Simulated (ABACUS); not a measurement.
Run report: Al, band-structure run

Al (1 atom in the cell), computed with Kohn-Sham DFT of a periodic cell, PBE, unnamed-code NC PBE, no spin polarisation (ABACUS 3.10.1).

The structure derives from an entry of the Crystallography Open Database. It belongs to a series of runs on one base structure; here: bands on the converged density.

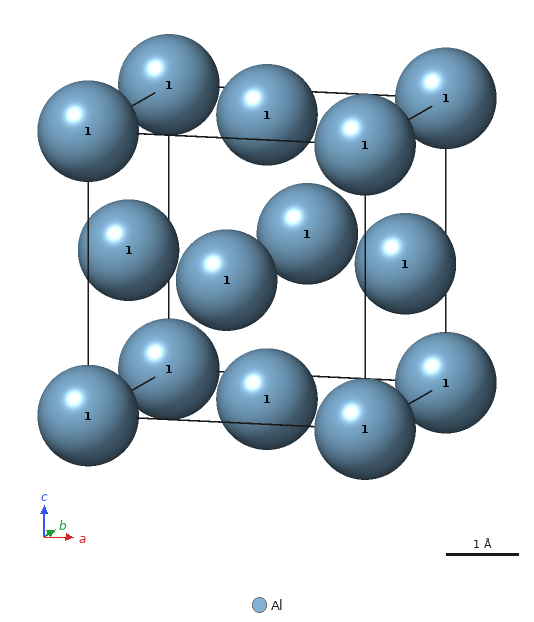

The structure as given in the input (spheres-only view of the cell 4 times as large as that of the calculation, set on its symmetry axes, seen slightly off an axis; atoms are numbered from 1 in the order of the input).

Key numbers:

- outcome: converged
- space group (tolerance 0.01 Å): Fm-3m (225)
- electrons treated: 3
- Fermi energy of the self-consistent step: 8.025 eV
- hardware: 4 threads of Intel Xeon (Sapphire Rapids), 16 GiB of memory available, shared host
- wall time: 0.68 s (CPU time 2.2 s)
- peak memory: 0.36 GiB

Notes:

Points of doubt noted for this run: home made orbitals.

Input:
```
INPUT_PARAMETERS
suffix              Al
calculation         nscf
basis_type          lcao
pseudo_dir          ./
orbital_dir         ./
symmetry            -1
dft_functional      pbe
ecutwfc             100.0
pseudo_rcut         10
nspin               1
nbands              12
ks_solver           genelpa
smearing_method     fd
smearing_sigma      0.00367493
scf_thr             1e-07
scf_nmax            100
mixing_type         broyden
mixing_beta         0.7
init_chg            file
out_band            1
```

File STRU:
```
ATOMIC_SPECIES
Al 26.9815 Al.upf

NUMERICAL_ORBITAL
Al_confined-atom_8au_2s2p1d.orb

LATTICE_CONSTANT
1.8897261246

LATTICE_VECTORS
0.0000000000 2.0248050000 2.0248050000
2.0248050000 0.0000000000 2.0248050000
2.0248050000 2.0248050000 0.0000000000

ATOMIC_POSITIONS
Cartesian

Al
0.0
1
0.0000000000 0.0000000000 0.0000000000 1 1 1
```

File KPT:
```
K_POINTS
12
Line
0.00000000 0.00000000 0.00000000 10 // G
0.50000000 0.00000000 0.50000000 10 // X
0.50000000 0.25000000 0.75000000 10 // W
0.37500000 0.37500000 0.75000000 10 // K
0.00000000 0.00000000 0.00000000 10 // G
0.50000000 0.50000000 0.50000000 10 // L
0.62500000 0.25000000 0.62500000 10 // U
0.50000000 0.25000000 0.75000000 10 // W
0.50000000 0.50000000 0.50000000 10 // L
0.37500000 0.37500000 0.75000000 1 // K
0.62500000 0.25000000 0.62500000 10 // U
0.50000000 0.00000000 0.50000000 1 // X
```

Launch command:
```bash
OMP_NUM_THREADS=1 mpirun -np 4 abacus > log
```

The program's output:
```
ABACUS v3.10.1

               Atomic-orbital Based Ab-initio Computation at UStc

 ------------------------------------------------------------------------------------

 READING GENERAL INFORMATION
                           global_out_dir = OUT.Al/
                           global_in_card = INPUT
                               pseudo_dir = ./
                              orbital_dir = ./
                                    DSIZE = 4
                                    GSIZE = 1

 READING UNITCELL INFORMATION
                                    ntype = 1
                  lattice constant (Bohr) = 1.88973
              lattice constant (Angstrom) = 1

 READING ATOM TYPE 1
                               atom label = Al
                      L=0, number of zeta = 2
                      L=1, number of zeta = 2
                      L=2, number of zeta = 1
             number of atom for this type = 1

                        TOTAL ATOM NUMBER = 1
CARTESIAN COORDINATES ( UNIT =       1.889726124600 Bohr ).
    atom                   x                   y                   z     mag                  vx                  vy                  vz
tauc_Al1            0.0000000000        0.0000000000        0.0000000000  0.0000        0.0000000000        0.0000000000        0.0000000000

                          Volume (Bohr^3) = 112.041
                             Volume (A^3) = 16.6027

 Lattice vectors: (Cartesian coordinate: in unit of a_0)
                   +0            +2.02481            +2.02481
             +2.02481                  +0            +2.02481
             +2.02481            +2.02481                  +0
 Reciprocal vectors: (Cartesian coordinate: in unit of 2 pi/a_0)
            -0.246937           +0.246937           +0.246937
            +0.246937           -0.246937           +0.246937
            +0.246937           +0.246937           -0.246937
 The esolver type has been set to : ksdft_lcao

                PAO radial cut off (Bohr) = 10

 Read in pseudopotential file is Al.upf
                     pseudopotential type = NC
          exchange-correlation functional = PBE
                 nonlocal core correction = 1
                        valence electrons = 3
                                     lmax = 2
                           number of zeta = 2
                     number of projectors = 6
                           L of projector = 0
                           L of projector = 0
                           L of projector = 1
                           L of projector = 1
                           L of projector = 2
                           L of projector = 2
     initial pseudo atomic orbital number = 4

 SETUP THE ELECTRONS NUMBER
            electron number of element Al = 3
      total electron number of element Al = 3
            AUTOSET number of electrons:  = 3
                           occupied bands = 2
                                   NLOCAL = 13
                                   NBANDS = 12
                                   NBANDS = 12
                                   NLOCAL = 13

 SETUP THE PLANE WAVE BASIS
 energy cutoff for charge/potential (unit:Ry) = 400
            fft grid for charge/potential = [ 36, 36, 36 ]
                        fft grid division = [ 3, 3, 3 ]
        big fft grid for charge/potential = [ 12, 12, 12 ]
                                     nbxx = 432
                                     nrxx = 11664

 SETUP PLANE WAVES FOR CHARGE/POTENTIAL
                    number of plane waves = 15089
                         number of sticks = 805

 PARALLEL PW FOR CHARGE/POTENTIAL
     PROC   COLUMNS(POT)             PW
        1            202           3774
        2            201           3772
        3            201           3771
        4            201           3772
 --------------- sum -------------------
        4            805          15089
                            number of |g| = 198
                                  max |g| = 36.099
                                  min |g| = 0

----------- Double Check Mixing Parameters Begin ------------
mixing_type: broyden
mixing_beta: 0.7
mixing_gg0: 1
mixing_gg0_min: 0.1
mixing_ndim: 8
----------- Double Check Mixing Parameters End ------------

 SETUP K-POINTS
                                    nspin = 1
                                   nkstot = 102
K-POINTS DIRECT COORDINATES
 KPOINTS    DIRECT_X    DIRECT_Y    DIRECT_Z  WEIGHT
       1  0.00000000  0.00000000  0.00000000  1.0000
       2  0.05000000  0.00000000  0.05000000  1.0000
       3  0.10000000  0.00000000  0.10000000  1.0000
       4  0.15000000  0.00000000  0.15000000  1.0000
       5  0.20000000  0.00000000  0.20000000  1.0000
       6  0.25000000  0.00000000  0.25000000  1.0000
       7  0.30000000  0.00000000  0.30000000  1.0000
       8  0.35000000  0.00000000  0.35000000  1.0000
       9  0.40000000  0.00000000  0.40000000  1.0000
      10  0.45000000  0.00000000  0.45000000  1.0000
      11  0.50000000  0.00000000  0.50000000  1.0000
      12  0.50000000  0.02500000  0.52500000  1.0000
      13  0.50000000  0.05000000  0.55000000  1.0000
      14  0.50000000  0.07500000  0.57500000  1.0000
      15  0.50000000  0.10000000  0.60000000  1.0000
      16  0.50000000  0.12500000  0.62500000  1.0000
      17  0.50000000  0.15000000  0.65000000  1.0000
      18  0.50000000  0.17500000  0.67500000  1.0000
      19  0.50000000  0.20000000  0.70000000  1.0000
      20  0.50000000  0.22500000  0.72500000  1.0000
      21  0.50000000  0.25000000  0.75000000  1.0000
      22  0.48750000  0.26250000  0.75000000  1.0000
      23  0.47500000  0.27500000  0.75000000  1.0000
      24  0.46250000  0.28750000  0.75000000  1.0000
      25  0.45000000  0.30000000  0.75000000  1.0000
      26  0.43750000  0.31250000  0.75000000  1.0000
      27  0.42500000  0.32500000  0.75000000  1.0000
      28  0.41250000  0.33750000  0.75000000  1.0000
      29  0.40000000  0.35000000  0.75000000  1.0000
      30  0.38750000  0.36250000  0.75000000  1.0000
[... 72 further k points ...]

           k-point number in this process = 102
       minimum distributed K point number = 102

[... K-POINTS CARTESIAN COORDINATES: 102 rows ...]

[... K-POINTS DIRECT COORDINATES: 102 rows ...]

 SETUP PLANE WAVES FOR WAVE FUNCTIONS
     energy cutoff for wavefunc (unit:Ry) = 100
              fft grid for wave functions = [ 36, 36, 36 ]
                    number of plane waves = 2445
                         number of sticks = 241

 PARALLEL PW FOR WAVE FUNCTIONS
     PROC   COLUMNS(POT)             PW
        1             60            611
        2             61            613
        3             60            611
        4             60            610
 --------------- sum -------------------
        4            241           2445

 SET NONLOCAL PSEUDOPOTENTIAL PROJECTORS
 max number of nonlocal projetors among all species is 6

 -------------------------------------------
 NONSELF-CONSISTENT
 -------------------------------------------

 SETUP SEARCHING RADIUS FOR PROGRAM TO SEARCH ADJACENT ATOMS
                  longest orb rcut (Bohr) = 8
   longest nonlocal projector rcut (Bohr) = 2.4
                     search radius (Bohr) = 20.8
              searching radius is (Bohr)) = 20.8
         searching radius unit is (Bohr)) = 1.89
                         PeriodicBoundary = 1
                        Radius(unit:lat0) = 11
                                   glayer = [ 6, 6, 6 ]
                             glayer_minus = [ 5, 5, 5 ]

Find the coordinate range of the input atom(unit:lat0).
                                  min_tau = [ -20.2, -20.2, -20.2 ]
                                  max_tau = [ 20.2, 20.2, 20.2 ]
                                BoxNumber = [ 11, 11, 11 ]

 SETUP EXTENDED REAL SPACE GRID FOR GRID INTEGRATION
                          real space grid = [ 36, 36, 36 ]
                 big cell numbers in grid = [ 12, 12, 12 ]
             meshcell numbers in big cell = [ 3, 3, 3 ]
                        extended fft grid = [ 22, 22, 22 ]
                dimension of extened grid = [ 57, 57, 57 ]
                            UnitCellTotal = 125
              Atom number in sub-FFT-grid = 1
    Local orbitals number in sub-FFT-grid = 13
                                ParaV.nnr = 12201
                                 init_chg = file
 try to read charge from file
 Read in the charge density: OUT.Al//Al-CHARGE-DENSITY.restart

 LCAO ALGORITHM --------------- ION=   1  ELEC=   1--------------------------------
[... levels at 102 k points of this process ...]

 Density error is 0.00000000000
----------------------------------------------------------
     Energy           Rydberg                 eV
----------------------------------------------------------
 E_KohnSham     -12.1390274557       -165.1599415759
 E_KS(sigma->0) -12.1386510983       -165.1548209709
 E_Harris       -12.1390274557       -165.1599415759
 E_band         0.9188939673         12.5021938134
 E_one_elec     3.0989448836         42.1633082046
 E_Hartree      0.0068898406         0.0937410904
 E_xc           -9.8520246166        -134.0436716226
 E_Ewald        -5.3920848484        -73.3630780382
 E_entropy(-TS) -0.0007527148        -0.0102412100
 E_descf        0.0000000000         0.0000000000
 E_exx          0.0000000000         0.0000000000
 E_Fermi        0.4958928673         6.7469685930
----------------------------------------------------------

 charge density convergence is achieved
 final etot is -165.15994158 eV
 EFERMI = 6.7469685930 eV

 STATE ENERGY(eV) AND OCCUPATIONS    NSPIN == 1
 1/102 kpoint (Cartesian) = 0.0000 0.0000 0.0000 (481 pws)
       1       -3.17385      0.0196078
       2        20.4770        0.00000
       3        20.4770        0.00000
       4        20.4770        0.00000
       5        22.1009        0.00000
       6        22.1009        0.00000
       7        22.1009        0.00000
       8        27.1880        0.00000
       9        27.1880        0.00000
      10        36.1971        0.00000
      11        36.1971        0.00000
      12        36.1971        0.00000

 2/102 kpoint (Cartesian) = 0.0000 0.024694 0.0000 (477 pws)
       1       -3.10443      0.0196078
       2        19.6169        0.00000
       3        19.6169        0.00000
       4        20.0584        0.00000
       5        21.9251        0.00000
       6        23.0935        0.00000
       7        23.0935        0.00000
       8        26.2607        0.00000
       9        27.2740        0.00000
      10        36.2482        0.00000
      11        36.6673        0.00000
      12        36.6673        0.00000

 3/102 kpoint (Cartesian) = 0.0000 0.049387 0.0000 (477 pws)
       1       -2.85535      0.0196078
       2        18.3856        0.00000
       3        18.3856        0.00000
       4        19.0121        0.00000
       5        21.3971        0.00000
       6        24.1778        0.00000
       7        24.7090        0.00000
       8        24.7090        0.00000
       9        27.5326        0.00000
      10        36.7069        0.00000
      11        38.2697        0.00000
      12        38.2697        0.00000

 4/102 kpoint (Cartesian) = 0.0000 0.074081 0.0000 (477 pws)
       1       -2.41312      0.0196078
       2        17.2438        0.00000
       3        17.2438        0.00000
       4        17.7392        0.00000
       5        20.5617        0.00000
       6        21.6545        0.00000
       7        26.4364        0.00000
       8        26.4364        0.00000
       9        27.9647        0.00000
      10        37.6992        0.00000
      11        41.5610        0.00000
      12        41.5610        0.00000

 5/102 kpoint (Cartesian) = 0.0000 0.098775 0.0000 (484 pws)
       1       -1.78750      0.0196078
       2        16.2411    6.71830e-85
       3        16.2411    6.71830e-85
       4        16.5248    2.31022e-87
       5        18.7290        0.00000
       6        19.9438        0.00000
       7        28.1386        0.00000
       8        28.1386        0.00000
       9        28.5698        0.00000
      10        39.1857        0.00000
      11        46.7855        0.00000
      12        46.7855        0.00000

 6/102 kpoint (Cartesian) = 0.0000 0.12347 0.0000 (489 pws)
       1      -0.984733      0.0196078
       2        15.3918    1.59989e-77
       3        15.3918    1.59989e-77
       4        15.4866    2.40294e-78
       5        16.2138    1.16134e-84
       6        19.0495        0.00000
       7        29.3394        0.00000
       8        29.7323        0.00000
       9        29.7323        0.00000
      10        41.1120        0.00000
      11        51.5916        0.00000
      12        51.5916        0.00000

[... levels at 96 further k points ...]

 --------------------------------------------
 !FINAL_ETOT_IS -165.1599415759356 eV
 --------------------------------------------

 Output bands in file: OUT.Al/BANDS_1.dat
```
